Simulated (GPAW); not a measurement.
# The (110) face of bcc Ba (4-atom slab): surface electronic structure, part 2 of 3

How far below the vacuum do the levels of the (110) face of bcc Ba (4-atom slab) lie, and where along the normal do they sit? Spin–orbit coupling is left out of the bands unless a step names it.

GPAW 26.7.0; DFT, PBEsol, PAW datasets of GPAW, plane waves, scalar-relativistic.

So far, work function, upper face (eV): step 2 (relaxation) 2.43.

## Step 3: Bands by layer

This is the main run. States are solved along the surface zone's path and weighed by where they lie along the normal, since photoemission sees the top layers.

run.py

```python
import json
import numpy as np
from ase import Atoms
from ase.parallel import paropen
from gpaw import GPAW, PW, FermiDirac, Mixer, MixerDif, setup_paths

setup_paths.insert(0, '.')
atoms = Atoms(['Ba', 'Ba', 'Ba', 'Ba'],
              cell=[[4.341385, 0.0, 0.0], [-5.788514, 4.093097, 0.0], [0.0, 0.0, 26.634179]],
              scaled_positions=[[0.0, 0.0, 0.692054], [0.0, 0.5, 0.566545], [0.0, 0.0, 0.433455], [0.0, 0.5, 0.307933]],
              pbc=(True, True, True))
params = dict(mode=PW(420),
              xc='PBEsol',
              kpts={'size': (14, 14, 1), 'gamma': True},
              occupations=FermiDirac(0.05),
              nbands=-14,
              maxiter=200,
              txt='gs.txt',
              mixer=Mixer(0.05, 8, 80))
atoms.calc = calc = GPAW(**params)
atoms.get_potential_energy()
ef = calc.get_fermi_level()
nk, ns = len(calc.get_ibz_k_points()), calc.get_number_of_spins()
out = dict(free=atoms.get_potential_energy(force_consistent=True), ef=ef, nel=calc.get_number_of_electrons(), cell=atoms.cell[:], frac=atoms.get_scaled_positions(wrap=False),
           eig=[[calc.get_eigenvalues(k, s) for k in range(nk)] for s in range(ns)], forces=atoms.get_forces(apply_constraint=False))
out['v'] = calc.get_electrostatic_potential().mean(axis=(0, 1))
out['site_potential'] = calc.get_atomic_electrostatic_potentials()
dos = calc.dos(shift_fermi_level=False)
e = ef + np.arange(-30, 12, 0.05)
out['e'], out['dos'] = e - ef, dos.raw_dos(e, width=0.15)
kpts = [[0.5, 0.0, 0.0], [0.458333, 0.0, 0.0], [0.416667, 0.0, 0.0], [0.375, 0.0, 0.0], ..., [0.025, 0.025, 0.0]]  # list cut here
bands = calc.fixed_density(kpts=kpts, symmetry='off', txt='bands.txt', convergence={'bands': -3})
out['band_e'] = [[bands.get_eigenvalues(k, s) for k in range(len(kpts))] for s in range(ns)]
bands.write('bands.gpw', mode='all')
with paropen('out.json', 'w') as f:
    json.dump(out, f, default=lambda a: a.tolist())
```

Command:

```console
> gpaw-setup -f PBEsol Ba > setup.log
> OMP_NUM_THREADS=1 mpirun -n 4 gpaw python run.py > run.log
```

Numbers of over 12 decimals in the logs are rounded to 6 here.

What it wrote:

```text
__  _  _
 | _ |_)|_||  |
 |__||  | ||/\| - 26.7.0

units:  Angstrom and eV
cores:  4
OpenMP: True

Versions:

Paths:

Git-hashes:

OMP_NUM_THREADS: 1

Environment variables:
  GPAW_CPUPY:          False
  GPAW_DEBUG:          False
  GPAW_MPI_BACKEND:    cgpaw
  GPAW_MPI_OPTIONS:    None
  GPAW_NO_C_EXTENSION: False
  GPAW_NO_GPU_MPI:     False
  GPAW_TRACE:          False
  GPAW_USE_GPUS:       False

Input parameters:
  mode=PW(ecut=420.0),
  kpts=MonkhorstPack(size=(14, 14, 1), gamma=True),
  maxiter=200,
  mixer=Pulay(name='pulay', nmaxold=8, beta=0.05, weight=80, sigma=0.015, g_ss=None),
  nbands=-14,
  occupations=Occupations(name='fermi-dirac', width=0.05, fixmagmom=False),
  xc=XC(name='PBEsol')

Diagonalizing LCAO Hamiltonian
Converting LCAO to pw mode

              Ba

         Ba

              Ba

         Ba

Atoms  # Å, Bohr magnetons
|   | symbol |         x |        y |         z |    initial magnetic moments |
|---|--------|-----------|----------|-----------|-----------------------------|
| 0 |     Ba |  0.000000 | 0.000000 | 18.432290 | ( 0.0000,  0.0000,  0.0000) |
| 1 |     Ba | -2.894257 | 2.046549 | 15.089461 | ( 0.0000,  0.0000,  0.0000) |
| 2 |     Ba |  0.000000 | 0.000000 | 11.544718 | ( 0.0000,  0.0000,  0.0000) |
| 3 |     Ba | -2.894257 | 2.046549 |  8.201543 | ( 0.0000,  0.0000,  0.0000) |

Unit cell  # Å
| periodic |         x |        y |         z |   lengths |     angles |
|----------|-----------|----------|-----------|-----------|------------|
|      yes |  4.341385 | 0.000000 |  0.000000 |  4.341385 |  90.000000 |
|      yes | -5.788514 | 4.093097 |  0.000000 |  7.089453 |  90.000000 |
|      yes |  0.000000 | 0.000000 | 26.634179 | 26.634179 | 144.735614 |

Number of symmetries: 2
Symmetry operations  # r_c * U_cc + t_c -> r_c
|   | kind |            matrix            |
|---|------|------------------------------|
| 0 |  E   |  1, 0, 0,  0, 1, 0,  0, 0, 1 |
| 1 |  C2  | -1, 0, 0,  0,-1, 0,  0, 0, 1 |

BZ-sampling:
  Number of BZ points: 196
  Number of IBZ points: 100

  Monkhorst-Pack size: [14, 14, 1]
  Monkhorst-Pack shift: [0.035714, 0.035714, 0.0]

K-points  # in reciprocal-cell coordinates
|     |                                coordinates |     weight |
|-----|--------------------------------------------|------------|
|   0 | (  0.00000000,   0.00000000,   0.00000000) | 0.00510204 |
|   1 | (  0.00000000,   0.07142857,   0.00000000) | 0.01020408 |
|   2 | (  0.00000000,   0.14285714,   0.00000000) | 0.01020408 |
|   3 | (  0.00000000,   0.21428571,   0.00000000) | 0.01020408 |
|   4 | (  0.00000000,   0.28571429,   0.00000000) | 0.01020408 |
|   5 | (  0.00000000,   0.35714286,   0.00000000) | 0.01020408 |
|   6 | (  0.00000000,   0.42857143,   0.00000000) | 0.01020408 |
|   7 | (  0.00000000,   0.50000000,   0.00000000) | 0.00510204 |
|   8 | (  0.07142857,  -0.42857143,   0.00000000) | 0.01020408 |
|   9 | (  0.07142857,  -0.35714286,   0.00000000) | 0.01020408 |
| ... |                                            |            |
|  99 | (  0.50000000,   0.50000000,   0.00000000) | 0.00510204 |

Plane wave coefficients: 9283
Cutoff: 420.0 eV

Spin-components: 1 (collinear spins)
Bands:           34
Projectors:      24
Spin-degeneracy: 2
Datatype:        complex128

  Storage: CPU
  Wave functions: 504_995_200 bytes (126_248_800 per core)
  Projectors: 282_203_200 bytes (70_550_800 per core)

Parallelization:
  kpt:    4
  domain: 1
  band:   1

Density:
  Valence electrons: 40.0
  Components: 1
  Grid points: [ 21  35 126]
  Charge: 0.0  # |e|

Potential:
  Grid points: [ 21  35 126]

species:
  Ba:
    name:    Barium
    Z:       56.0
    valence: 10
    core:    46
    charge:  0.0  # [|e|]
    compensation charges:
      type: gauss
      rc: 0.37  # [Å]
      lmax: 2
    cutoffs:
      filter: 2.06  # [Å]
      core: 2.33  # [Å]
    projectors
    | kind |    occ | energy [eV] | rcut [Å] |
    |------|--------|-------------|----------|
    |   5s |  2.000 |     -33.673 |    1.164 |
    |   6s |  2.000 |      -3.245 |    1.164 |
    |   5p |  6.000 |     -18.749 |    1.164 |
    |    p |        |       0.000 |    1.164 |
    |    d |        |       0.000 |    1.164 |
    |    d |        |      27.211 |    1.164 |

    Using partial waves for Ba as LCAO basis

Reference energy: -884762.912108  # eV

eigensolver:
  PPCG
  Converge bands: occupied
  niter=2

density mixing:
  Pulay-Mixer
  Linear mixing parameters: 0.05
  Old densities: 8
  Fourier metric: weight=80, sigma=0.015

occupation numbers:
  Fermi-Dirac:
    width: 0.0500  # eV

poisson solver:
  ecut: 3360.0  # eV

xc functional:
  name: PBEsol with 2 nearest neighbor stencil

Initialization done in: 5.545 s

convergence criteria:
- Maximum [total energy] change in last 3 cyles: 0.0005 eV / valence electron
- Maximum integral of absolute [dens]ity change: 0.0001 electrons / valence electron
- Maximum integral of absolute [eigenst]ate change: 4e-08 eV^2 / valence electron
maximum number of iterations: 200

SCF iterations
|iter     |     time |      energy | eigst |  dens |
|---------|----------|-------------|-------|-------|
|iter:   1|       0s |   -6.925789 | +0.25 |       |
|iter:   2|      18s |   -8.034484 | -0.77 | -1.19 |
|iter:   3|      36s |   -8.292342 | -1.38 | -1.18 |
|iter:   4|      55s |   -8.101900 | -2.39 | -1.18 |
|iter:   5|      74s |   -7.865312 | -2.85 | -1.28 |
|iter:   6|      93s |   -7.706289 | -2.40 | -1.42 |
|iter:   7|     112s |   -7.694487 | -3.38 | -1.59 |
|iter:   8|     131s |   -7.610999 | -3.13 | -1.61 |
|iter:   9|     149s |   -7.620088 | -3.97 | -2.00 |
|iter:  10|     168s |   -7.608625c| -4.49 | -1.93 |
|iter:  11|     187s |   -7.606631c| -4.37 | -2.14 |
|iter:  12|     206s |   -7.606400c| -5.52 | -2.43 |
|iter:  13|     224s |   -7.606566c| -5.50 | -2.49 |
|iter:  14|     243s |   -7.606769c| -5.72 | -2.65 |
|iter:  15|     270s |   -7.606809c| -5.35 | -2.78 |
|iter:  16|     296s |   -7.606821c| -6.91 | -3.24 |
|iter:  17|     324s |   -7.606838c| -6.11 | -3.28 |
|iter:  18|     356s |   -7.606849c| -7.45c| -3.64 |
|iter:  19|     372s |   -7.606849c| -7.49c| -3.82 |
|iter:  20|     383s |   -7.606851c| -7.58c| -3.93 |
|iter:  21|     392s |   -7.606852c| -7.54c| -4.03c|

Converged in 21 steps
SCF loop duration: 410.034 s (19.525 s/step)
Energy contributions relative to reference atoms: (reference = -884762.912108)

Energy contributions:
  Kinetic:          -0.244334
  Coulomb:           8.004716
  Zero:             -0.335539
  External:          0.000000
  Xc:              -15.010458
  Entropy:          -0.042475
  Spinorbit:         0.000000
  ----------------------------
  Free energy:      -7.628090
  Extrapolated:     -7.606852

dipole moment: (-35.056790, -49.577790, -0.000071)  # |e|*Ang

Fermi level: 1.572
Eigenvalues  # (at kpt = [0.000, 0.000, 0.000])
| band index |      eig [eV] | occ [0-2] |
|------------|---------------|-----------|
|          0 |       -27.573 |     2.000 |
|        ... |               |           |
|         12 |       -12.238 |     2.000 |
|         13 |       -12.174 |     2.000 |
|         14 |       -12.135 |     2.000 |
|         15 |       -12.133 |     2.000 |
|         16 |        -1.039 |     2.000 |
|         17 |        -0.594 |     2.000 |
|         18 |         0.064 |     2.000 |
|         19 |         0.544 |     2.000 |
|         20 |         2.014 |     0.000 |
|         21 |         2.016 |     0.000 |
|         22 |         2.223 |     0.000 |
|         23 |         2.366 |     0.000 |
|         24 |         2.765 |     0.000 |
|         25 |         2.871 |     0.000 |
|         26 |         3.078 |     0.000 |
|         27 |         3.303 |     0.000 |
|        ... |               |           |
|         33 |         4.707 |     0.000 |

No gap
No difference between direct/indirect transitions

Forces  # eV/Ang
|       x |       y |        z |
|---------|---------|----------|
| 0.00000 | 0.00000 |  0.02322 |  # Ba   0
| 0.00000 | 0.00000 | -0.08976 |  # Ba   1
| 0.00000 | 0.00000 |  0.08784 |  # Ba   2
| 0.00000 | 0.00000 | -0.01951 |  # Ba   3

Force computation time: 0.958  # s
```

Wall time 12 min (4 MPI ranks of Intel Xeon Platinum 8259CL at 2.50GHz (Skylake/Cascade Lake), shared host); 48 min of CPU time.

Numbers from this step:

- free energy: -7.628 eV
- Fermi energy: 1.572 eV
- work function, upper face: 2.436 eV
- work function, lower face: 2.436 eV
- DOS at the Fermi level: 5.146 states/eV/cell

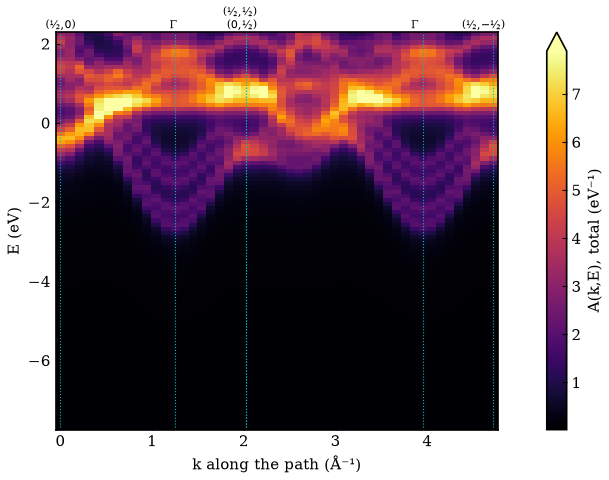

A(k,E), total over k along the path and E. Zero: Fermi level.

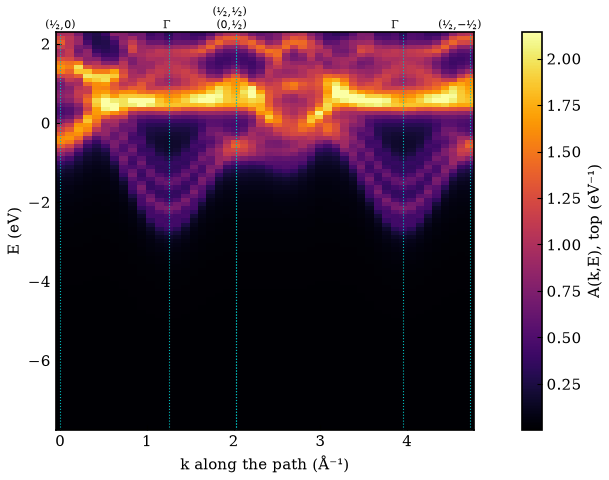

A(k,E), top over k along the path and E. Zero: Fermi level.

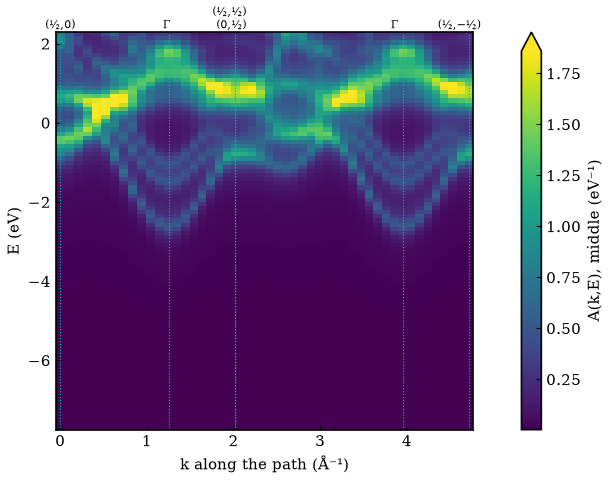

A(k,E), middle over k along the path and E. Zero: Fermi level.

Peaks of A(k,E) at the labelled points: for each region the eleven nearest the zero at most, each over 6 % of that point's highest, and the highest may be left out; weight and spread sum the levels within three half widths or 0.3 eV, so near peaks share levels. Peaks of the spectral function, the first 40 of 62 rows:

```csv
point,weight on,E (eV),A (1/eV),weight near the peak,rms spread of levels (eV)
"(½,0)",total,-0.42,6.644,6,0.21
"(½,0)",total,0.68,3.522,3,0.286
"(½,0)",total,1.38,4.446,3,0.116
"(½,0)",total,2.04,4.254,4,0.299
"(½,0)",top,-0.42,1.625,1.537,0.215
"(½,0)",top,0.68,0.808,0.751,0.304
"(½,0)",top,1.38,1.639,1.151,0.113
"(½,0)",top,2.04,1.369,1.312,0.303
"(½,0)",middle,-0.42,1.468,1.203,0.184
"(½,0)",middle,0.66,1.126,0.746,0.082
"(½,0)",middle,1.52,0.446,0.632,0.303
"(½,0)",middle,2.06,0.885,0.841,0.265
Γ,total,-2.6,1.992,2,0.223
Γ,total,-2.18,2.105,2,0.223
Γ,total,-1.5,2.118,2,0.24
Γ,total,-1.04,2.067,2,0.24
Γ,total,0.5,4.927,4,0.148
Γ,total,1.3,4.873,7,0.36
Γ,total,1.78,5.745,7,0.355
Γ,top,-2.58,0.444,0.572,0.21
Γ,top,-2.16,0.726,0.572,0.21
Γ,top,-1.5,0.63,0.456,0.22
Γ,top,-1.06,0.371,0.456,0.22
Γ,top,0.48,1.841,1.518,0.153
Γ,top,1.32,1.074,1.553,0.397
Γ,top,1.78,1.065,1.222,0.293
Γ,middle,-2.6,0.519,0.338,0.134
Γ,middle,-1.5,0.498,0.507,0.24
Γ,middle,-1.04,0.498,0.507,0.24
Γ,middle,0.7,0.574,0.907,0.274
Γ,middle,1.26,1.293,1.43,0.275
Γ,middle,1.78,1.495,1.714,0.274
"(0,½)",total,-0.74,4.695,4,0.134
"(0,½)",total,-0.58,4.758,4,0.134
"(0,½)",total,0.74,7.3,8,0.234
"(0,½)",total,2.1,3.615,2,0
"(0,½)",top,-0.56,1.405,1.057,0.128
"(0,½)",top,0.54,1.843,2.162,0.257
"(0,½)",top,2.12,1.379,0.765,0
"(0,½)",middle,-0.8,1.16,0.814,0.112
```

The planar mean, electrostatic potential oscillates, so the rows of the table below give means over windows of 2 Å about each position, cut where the curve ends. Its maxima inside the range that stand out by 2 % of the span (Å: eV): 9.8: 1.21, 13.3: 1.51, 16.7: 1.21. Its minima: 8.2: -17.9, 11.5: -17.8, 15.1: -17.8, 18.4: -17.9.

From the Fermi level. Planar mean, electrostatic potential against z; means over each step:

```csv
z (Å),"planar mean, electrostatic potential (eV)"
0,2.44
2,2.44
4,2.41
6,1.60
8,-9.33
10,-0.751
12,-8.27
14,-3.33
16,-5.06
18,-8.51
20,-0.123
22,2.35
24,2.43
26,2.44
```

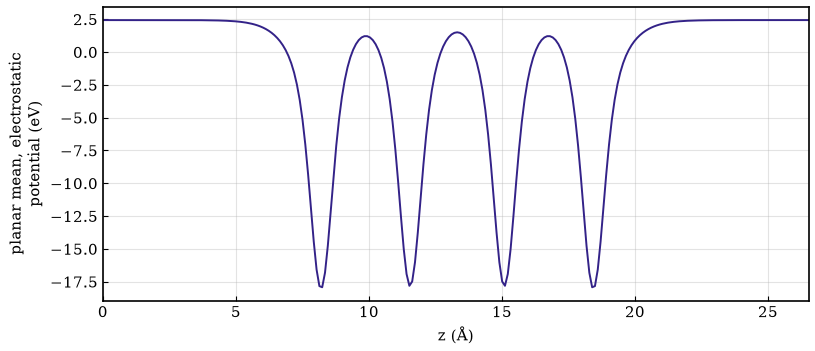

Planar mean, electrostatic potential, plotted against z.

The DOS has structure finer than the step of the table below, so its rows give means over 1 eV, whole bins alone (the curve runs from -15.9 to 1.7 eV). Peaks (eV: height): -14.4: 30.4, -13.9: 29.9, 0.6: 16.2.

Table of DOS by E, zero at the Fermi level; means over each step:

```csv
E (eV),DOS (states/eV/cell)
-15,1.80
-14,22.2
-13,0.0373
-12,0
-11,0
-10,0
-9,0
-8,0
-7,0
-6,0
-5,0
-4,0
-3,0.0582
-2,0.968
-1,3.60
0,7.30
1,11.4
```

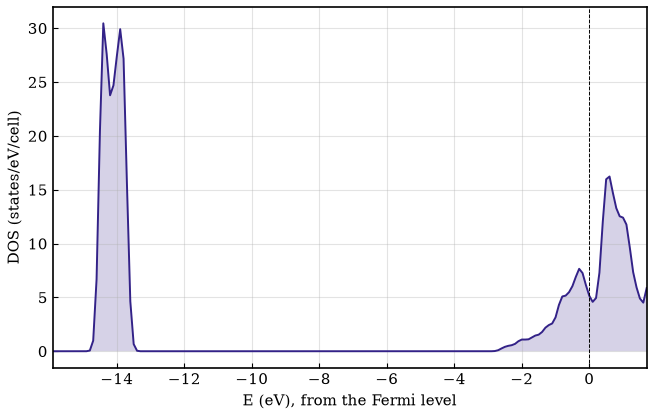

DOS against E.

Electrostatic potential energy averaged over the atom's compensation charge by atom:

```csv
atom,electrostatic potential energy averaged over the atom's compensation charge (eV)
Ba1,-173
Ba2,-172
Ba3,-172
Ba4,-173
```

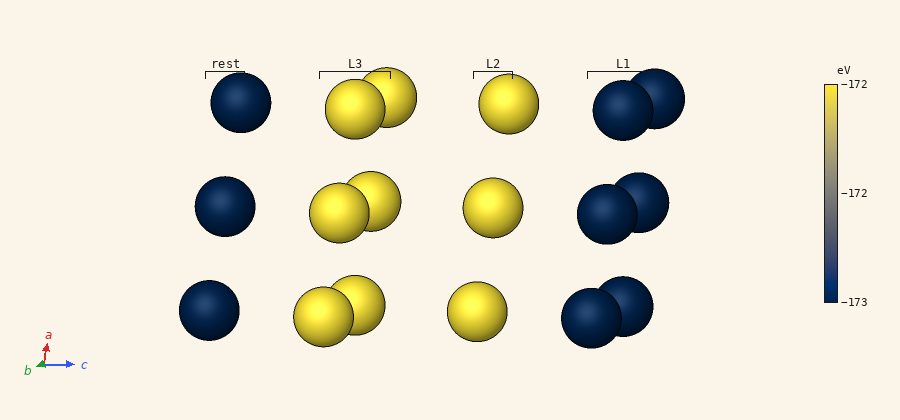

Atoms coloured by electrostatic potential energy averaged over the atom's compensation charge. 2×1×1 cells are drawn. Some periodic images of atoms are drawn too.

States with weight above 0.08 nearest the zero at (½,0) of the zone, within the window kept, -2.6 to 2.3 eV (levels that the program groups as degenerate share a row):

```csv
E (eV),"weight, total","weight, top","weight, middle"
-0.79,1.00,0.21,0.27
-0.54,1.00,0.38,0.11
-0.44,1.00,0.18,0.36
-0.40,1.00,0.14,0.25
-0.33,1.00,0.31,0.15
-0.09,1.00,0.32,0.07
0.59,1.00,0.22,0.41
0.76,1.00,0.18,0.34
1.27,1.00,0.35,0.08
1.38,1.00,0.43,0.04
```

States with weight above 0.08 nearest the zero at Γ of the zone, within the window kept, -2.6 to 2.3 eV (levels that the program groups as degenerate share a row):

```csv
E (eV),"weight, total","weight, top","weight, middle"
-1.51,1.00,0.32,0.25
-1.03,1.00,0.14,0.26
0.44,1.00,0.43,0.02
0.45,1.00,0.45,0.01
0.65,1.00,0.25,0.19
0.79,1.00,0.40,0.05
1.19,1.00,0.13,0.38
1.30,1.00,0.25,0.25
1.51,1.00,0.27,0.23
1.73,1.00,0.11,0.27
```

States with weight above 0.08 nearest the zero at (0,½) of the zone, within the window kept, -2.6 to 2.3 eV (levels that the program groups as degenerate share a row):

```csv
E (eV),"weight, total","weight, top","weight, middle"
-0.81,2.00,0.37,0.63
-0.54,2.00,0.68,0.18
0.48,2.00,0.74,0.37
0.69,2.00,0.39,0.49
0.87,2.00,0.41,0.48
1.11,2.00,0.62,0.44
2.11,2.00,0.77,0.12
```

States with weight above 0.08 nearest the zero at (½,½) of the zone, within the window kept, -2.6 to 2.3 eV (levels that the program groups as degenerate share a row):

```csv
E (eV),"weight, total","weight, top","weight, middle"
-0.81,2.00,0.37,0.63
-0.54,2.00,0.68,0.18
0.48,2.00,0.74,0.37
0.69,2.00,0.39,0.49
0.87,2.00,0.41,0.48
1.11,2.00,0.62,0.44
2.11,2.00,0.77,0.12
```

The largest force component on a free atom is 0.023 eV/Å, so the atoms are at rest for these settings too.

(Continued in part 3 of 3.)

[Logs are printed without paths, hosts, clocks, repeated set-up lines and the standing remarks that a program may print on its own settings, such as how far it seeks lower states.]

[Hosts, paths, dates, database ids (printed as entryN), source tags and the programs' standing remarks are cut or masked in the printed files.]

[Maps of the electrostatic potential energy from the unnamed code leave out the sawtooth potential of an applied field or a dipole correction, so their vacuum need not be flat; work functions include it.]
